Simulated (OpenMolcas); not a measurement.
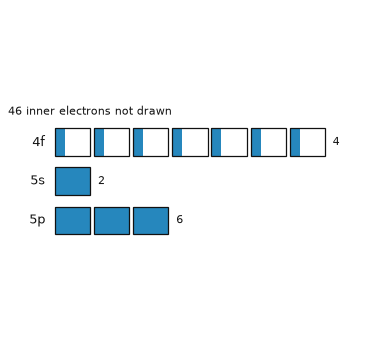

The outer shells of the leading configuration of the lowest level: a box for each of the 2l + 1 orbitals, shaded by the share of the shell that is filled, with the electron count at the right.

# Nd²⁺: multiconfigurational calculation (part 1 of 2)

- system: Nd²⁺, among 7 point charges of −1 e at 3.21 Å, pentagonal bipyramid (D5h), axial distortion 0.85, whose field is part of the energies.
- method: state-averaged CASSCF, active space 4 electrons in the shell 4f, basis ANO-RCC-VTZP, DKH2 scalar Hamiltonian, spin-orbit coupling by RASSI with atomic mean-field integrals (OpenMolcas)

### The input
```
&GATEWAY
Coord
1

Nd 0.0 0.0 0.0
Basis=ANO-RCC-VTZP
Group=NoSym
NoMove
AngMom=0.0 0.0 0.0
AMFI
XField
7 Angstrom 0
3.210000 0.000000 0.000000 -1.000000
0.991945 3.052891 0.000000 -1.000000
-2.596945 1.886791 0.000000 -1.000000
-2.596945 -1.886791 0.000000 -1.000000
0.991945 -3.052891 0.000000 -1.000000
0.000000 0.000000 2.728500 -1.000000
0.000000 0.000000 -2.728500 -1.000000
&SEWARD
&RASSCF
FileOrb=start.orb
Symmetry=1
Spin=5
nActEl=4 0 0
Inactive=27
Ras2=7
CIRoot=35 35 1
SDav=35
CIMx=300
Iter=120 100
PrWF=0.3
OrbListing=Nothing
MaxOrb=0
>>> COPY $Project.JobIph JOB001
&RASSCF
FileOrb=start.orb
Symmetry=1
Spin=3
nActEl=4 0 0
Inactive=27
Ras2=7
CIRoot=162 162 1
SDav=210
CIMx=300
Iter=120 100
PrWF=0.3
OrbListing=Nothing
MaxOrb=0
CIOnly
>>> COPY $Project.JobIph JOB002
&RASSCF
FileOrb=start.orb
Symmetry=1
Spin=1
nActEl=4 0 0
Inactive=27
Ras2=7
CIRoot=162 162 1
SDav=196
CIMx=300
Iter=120 100
PrWF=0.3
OrbListing=Nothing
MaxOrb=0
CIOnly
>>> COPY $Project.JobIph JOB003
&RASSI
NrOfJobIphs=3 33 106 31
1 2 3 4 5 6 7 8 9 10 11 12 13 14 15 16 17 18 19 20 21 22 23 24 25 26 27
28 29 30 31 32 33
1 2 3 4 5 6 7 8 9 10 11 12 13 14 15 16 17 18 19 20 21 22 23 24 25 26 27
28 29 30 31 32 33 34 35 36 37 38 39 40 41 42 43 44 45 46 47 48 49 50 51
52 53 54 55 56 57 58 59 60 61 62 63 64 65 66 67 68 69 70 71 72 73 74 75
76 77 78 79 80 81 82 83 84 85 86 87 88 89 90 91 92 93 94 95 96 97 98 99
100 101 102 103 104 105 106
1 2 3 4 5 6 7 8 9 10 11 12 13 14 15 16 17 18 19 20 21 22 23 24 25 26 27
28 29 30 31
IphNames
JOB001
JOB002
JOB003
EJob
SpinOrbit
DIPRint=1.0
SOCoupling=1000.0
Subsets=2
Property=9
'ANGMOM' 1 'ANGMOM' 2 'ANGMOM' 3 'MLTPL  1' 1 'MLTPL  1' 2 'MLTPL  1' 3
'AMFI' 1 'AMFI' 2 'AMFI' 3
SOProperty=3
'ANGMOM' 1 'ANGMOM' 2 'ANGMOM' 3
```

The file start.orb holds starting orbitals from an earlier step. A driver script formed the levels outside the program, from RASSI's spin-orbit matrix and the active-space energies, averaged over the components of each term or state.

Hardware: 1 CPU thread, shared host.

Command:
```bash
OMP_NUM_THREADS=1 MOLCAS_MEM=2252 MOLCAS_PROJECT=a pymolcas a.inp > a.log  # once for each step of the input, in one work folder
```

### Log (extracts)
```
--- SEWARD ---
Basis set label: ND.ANO-RCC...8S7P5D3F2G1H.

      Electronic valence basis set:
      ------------------
      Associated Effective Charge  60.000000 au
      Associated Actual Charge     60.000000 au
      Nuclear Model: Point charge

      Shell  nPrim  nBasis  Cartesian Spherical Contaminant
         s      25       8        X
         p      22       7        X
         d      15       5                 X
         f      11       3                 X
         g       4       2                 X
         h       2       1                 X
                  Relativistic Douglas-Kroll-Hess integrals:
                    - DKH order of Hamiltonian: 2
                    - DKH order of Properties : 0
                  Atomic mean-field integrals
--- RASSCF ---
Wave function specifications:
      -----------------------------

      Number of closed shell electrons          54
      Number of electrons in active shells       4
      Max number of holes in RAS1 space          0
      Max nr of electrons in RAS3 space          0
      Number of inactive orbitals               27
      Number of active orbitals                  7
      Number of secondary orbitals              70
      Spin quantum number                      2.0
      State symmetry                             1
Orbital specifications:
      -----------------------

      Symmetry species                           1
                                                 a
      Frozen orbitals                            0
      Inactive orbitals                         27
      Active orbitals                            7
      RAS1 orbitals                              0
      RAS2 orbitals                              7
      RAS3 orbitals                              0
      Secondary orbitals                        70
      Deleted orbitals                           0
      Number of basis functions                104
      Number of CSFs                            35
      Number of root(s) required                35
      Iter CI   SX   CI       RASSCF       Energy    max ROT     max BLB   max BLB  Level Ln srch  Step   QN
          iter iter root      energy       change     param      element    value   shift minimum  type update
 Nr of preliminary CI iterations:   1
      Total energies have been shifted. Add                -9000.00 au
        1   1   13    0  -617.82201418    0.00E+00  -3.84E-02   24  37 1 -6.95E-02*  0.81   0.00    SX    NO
        2   1   12    0  -617.83172551   -9.71E-03* -6.29E-03   22  55 1 -3.00E-02*  0.71   0.00    SX    NO
        3   1   12    0  -617.83318236   -1.46E-03*  6.67E-03   15  37 1  1.03E-02*  0.75   0.00    SX    NO
        4   1   11    0  -617.83347838   -2.96E-04* -1.49E-03   23  56 1 -5.58E-03*  0.73   0.00    SX    NO
        5   1   10    0  -617.83354049   -6.21E-05* -9.26E-04   21  54 1  2.17E-03*  0.74   0.75    QN   YES
        6   1   10    0  -617.83355638   -1.59E-05*  1.00E-03   27  40 1  7.62E-04*  0.73   1.26    QN   YES
        7   1    8    0  -617.83355897   -2.58E-06* -1.10E-03   27  40 1  2.45E-04*  0.73   1.45    QN   YES
        8   1    9    0  -617.83355985   -8.81E-07* -1.24E-03   34  51 1  1.56E-04*  0.73   1.60    QN   YES
        9   1    9    0  -617.83356041   -5.61E-07* -1.33E-03   27  40 1 -2.58E-04*  0.73   1.83    QN   YES
       10   1    8    0  -617.83356080   -3.94E-07*  4.39E-04   27  40 1 -2.08E-04*  0.73   1.40    QN   YES
       11   1    6    0  -617.83356090   -9.32E-08* -8.24E-05   27  40 1 -7.02E-05   0.73   1.26    QN   YES
       12   1    6    0  -617.83356091   -9.80E-09  -2.60E-05   27  31 1 -1.24E-05   0.73   1.16    QN   YES
      Convergence after 12 iterations
       13   1    6    0  -617.83356091   -5.60E-10  -2.60E-05   24  35 1  4.49E-06   0.73   1.16    QN   YES
      Natural orbitals and occupation numbers for root  1
      sym 1:   0.499739   0.733437   0.500000   0.533125   0.500261   0.733438   0.500000
      Natural orbitals and occupation numbers for root  2
      sym 1:   0.500000   0.733437   0.500262   0.533125   0.499738   0.733438   0.500000
      Natural orbitals and occupation numbers for root  3
      sym 1:   0.092557   0.781887   1.000000   0.907443   0.218113   0.781887   0.218113
::    RASSCF root number  1 Total energy:  -9617.89431106
::    RASSCF root number  2 Total energy:  -9617.89431106
::    RASSCF root number  3 Total energy:  -9617.89423559
::    RASSCF root number  4 Total energy:  -9617.89423559
::    RASSCF root number  5 Total energy:  -9617.89413735
::    RASSCF root number  6 Total energy:  -9617.89413735
::    RASSCF root number  7 Total energy:  -9617.89412586
::    RASSCF root number  8 Total energy:  -9617.89412472
::    RASSCF root number  9 Total energy:  -9617.89407887
::    RASSCF root number 10 Total energy:  -9617.89407887
::    RASSCF root number 11 Total energy:  -9617.89406095
::    RASSCF root number 12 Total energy:  -9617.89315357
::    RASSCF root number 13 Total energy:  -9617.89315357
::    RASSCF root number 14 Total energy:  -9617.83404503
::    RASSCF root number 15 Total energy:  -9617.83404503
::    RASSCF root number 16 Total energy:  -9617.83385193
::    RASSCF root number 17 Total energy:  -9617.83385193
::    RASSCF root number 18 Total energy:  -9617.83359226
::    RASSCF root number 19 Total energy:  -9617.83326327
::    RASSCF root number 20 Total energy:  -9617.83326327
::    RASSCF root number 21 Total energy:  -9617.83276687
::    RASSCF root number 22 Total energy:  -9617.79961137
::    RASSCF root number 23 Total energy:  -9617.79939019
::    RASSCF root number 24 Total energy:  -9617.79939019
::    RASSCF root number 25 Total energy:  -9617.79931069
::    RASSCF root number 26 Total energy:  -9617.79931069
::    RASSCF root number 27 Total energy:  -9617.79863562
::    RASSCF root number 28 Total energy:  -9617.79863562
::    RASSCF root number 29 Total energy:  -9617.79835847
::    RASSCF root number 30 Total energy:  -9617.79835847
--- RASSCF ---
Wave function specifications:
      -----------------------------

      Number of closed shell electrons          54
      Number of electrons in active shells       4
      Max number of holes in RAS1 space          0
      Max nr of electrons in RAS3 space          0
      Number of inactive orbitals               27
      Number of active orbitals                  7
      Number of secondary orbitals              70
      Spin quantum number                      1.0
      State symmetry                             1
Orbital specifications:
      -----------------------

      Symmetry species                           1
                                                 a
      Frozen orbitals                            0
      Inactive orbitals                         27
      Active orbitals                            7
      RAS1 orbitals                              0
      RAS2 orbitals                              7
      RAS3 orbitals                              0
      Secondary orbitals                        70
      Deleted orbitals                           0
      Number of basis functions                104
      Number of CSFs                           210
      Number of root(s) required               162
      Iter CI   SX   CI       RASSCF       Energy    max ROT     max BLB   max BLB  Level Ln srch  Step   QN
          iter iter root      energy       change     param      element    value   shift minimum  type update
 Nr of preliminary CI iterations:   1
        1   1    0    0 -9617.75192749    0.00E+00   0.00E+00   33  67 1 -6.18E-03*  0.00   0.00    SX    NO
      Natural orbitals and occupation numbers for root  1
      sym 1:   0.529544   0.529544   0.597716   0.588663   0.567994   0.588822   0.597716
      Natural orbitals and occupation numbers for root  2
      sym 1:   0.529544   0.529544   0.597716   0.588822   0.567994   0.588663   0.597716
      Natural orbitals and occupation numbers for root  3
      sym 1:   0.593782   0.561939   0.593542   0.501458   0.593558   0.561937   0.593783
::    RASSCF root number  1 Total energy:  -9617.82277943
::    RASSCF root number  2 Total energy:  -9617.82277943
::    RASSCF root number  3 Total energy:  -9617.82250924
::    RASSCF root number  4 Total energy:  -9617.82250924
::    RASSCF root number  5 Total energy:  -9617.82249939
::    RASSCF root number  6 Total energy:  -9617.82248503
::    RASSCF root number  7 Total energy:  -9617.82248503
::    RASSCF root number  8 Total energy:  -9617.82244800
::    RASSCF root number  9 Total energy:  -9617.82244800
::    RASSCF root number 10 Total energy:  -9617.82240749
::    RASSCF root number 11 Total energy:  -9617.82240539
::    RASSCF root number 12 Total energy:  -9617.82240539
::    RASSCF root number 13 Total energy:  -9617.82240470
::    RASSCF root number 14 Total energy:  -9617.82238224
::    RASSCF root number 15 Total energy:  -9617.82238224
::    RASSCF root number 16 Total energy:  -9617.80304391
::    RASSCF root number 17 Total energy:  -9617.80304391
::    RASSCF root number 18 Total energy:  -9617.80284081
::    RASSCF root number 19 Total energy:  -9617.80284081
::    RASSCF root number 20 Total energy:  -9617.80278371
::    RASSCF root number 21 Total energy:  -9617.80278371
::    RASSCF root number 22 Total energy:  -9617.80257707
::    RASSCF root number 23 Total energy:  -9617.80257707
::    RASSCF root number 24 Total energy:  -9617.80246422
::    RASSCF root number 25 Total energy:  -9617.80129787
::    RASSCF root number 26 Total energy:  -9617.80129667
::    RASSCF root number 27 Total energy:  -9617.79519204
::    RASSCF root number 28 Total energy:  -9617.79519204
::    RASSCF root number 29 Total energy:  -9617.79516952
::    RASSCF root number 30 Total energy:  -9617.79516952
--- RASSCF ---
Wave function specifications:
      -----------------------------

      Number of closed shell electrons          54
      Number of electrons in active shells       4
      Max number of holes in RAS1 space          0
      Max nr of electrons in RAS3 space          0
      Number of inactive orbitals               27
      Number of active orbitals                  7
      Number of secondary orbitals              70
      Spin quantum number                      0.0
      State symmetry                             1
Orbital specifications:
      -----------------------

      Symmetry species                           1
                                                 a
      Frozen orbitals                            0
      Inactive orbitals                         27
      Active orbitals                            7
      RAS1 orbitals                              0
      RAS2 orbitals                              7
      RAS3 orbitals                              0
      Secondary orbitals                        70
      Deleted orbitals                           0
      Number of basis functions                104
      Number of CSFs                           196
      Number of root(s) required               162
      Iter CI   SX   CI       RASSCF       Energy    max ROT     max BLB   max BLB  Level Ln srch  Step   QN
          iter iter root      energy       change     param      element    value   shift minimum  type update
 Nr of preliminary CI iterations:   1
        1   1    0    0 -9617.69127259    0.00E+00   0.00E+00   34  68 1 -1.06E-02*  0.00   0.00    SX    NO
      Natural orbitals and occupation numbers for root  1
      sym 1:   0.775693   0.517230   0.638231   0.137539   0.638231   0.517230   0.775846
      Natural orbitals and occupation numbers for root  2
      sym 1:   0.775846   0.517230   0.638231   0.137539   0.638231   0.517230   0.775693
      Natural orbitals and occupation numbers for root  3
      sym 1:   0.175058   0.703160   0.673728   0.896055   0.175059   0.703211   0.673728
::    RASSCF root number  1 Total energy:  -9617.77951126
::    RASSCF root number  2 Total energy:  -9617.77951126
::    RASSCF root number  3 Total energy:  -9617.77914799
::    RASSCF root number  4 Total energy:  -9617.77914799
::    RASSCF root number  5 Total energy:  -9617.77897822
::    RASSCF root number  6 Total energy:  -9617.77897822
::    RASSCF root number  7 Total energy:  -9617.77882845
::    RASSCF root number  8 Total energy:  -9617.77882811
::    RASSCF root number  9 Total energy:  -9617.77864931
::    RASSCF root number 10 Total energy:  -9617.77864931
::    RASSCF root number 11 Total energy:  -9617.77845025
::    RASSCF root number 12 Total energy:  -9617.77845025
::    RASSCF root number 13 Total energy:  -9617.77826594
::    RASSCF root number 14 Total energy:  -9617.77826594
::    RASSCF root number 15 Total energy:  -9617.77813537
::    RASSCF root number 16 Total energy:  -9617.77813537
::    RASSCF root number 17 Total energy:  -9617.77808813
::    RASSCF root number 18 Total energy:  -9617.76590958
::    RASSCF root number 19 Total energy:  -9617.76568789
::    RASSCF root number 20 Total energy:  -9617.76568789
::    RASSCF root number 21 Total energy:  -9617.76541170
::    RASSCF root number 22 Total energy:  -9617.76541170
::    RASSCF root number 23 Total energy:  -9617.75630151
::    RASSCF root number 24 Total energy:  -9617.75630151
::    RASSCF root number 25 Total energy:  -9617.75627524
::    RASSCF root number 26 Total energy:  -9617.75627524
::    RASSCF root number 27 Total energy:  -9617.75556708
::    RASSCF root number 28 Total energy:  -9617.75556708
::    RASSCF root number 29 Total energy:  -9617.75519087
::    RASSCF root number 30 Total energy:  -9617.75425497
```

(Continued in part 2.) Outcome of the run: converged.

Time and hardware: the OpenMolcas run behind this needed 2.6 min of wall time on one thread (processor not recorded).
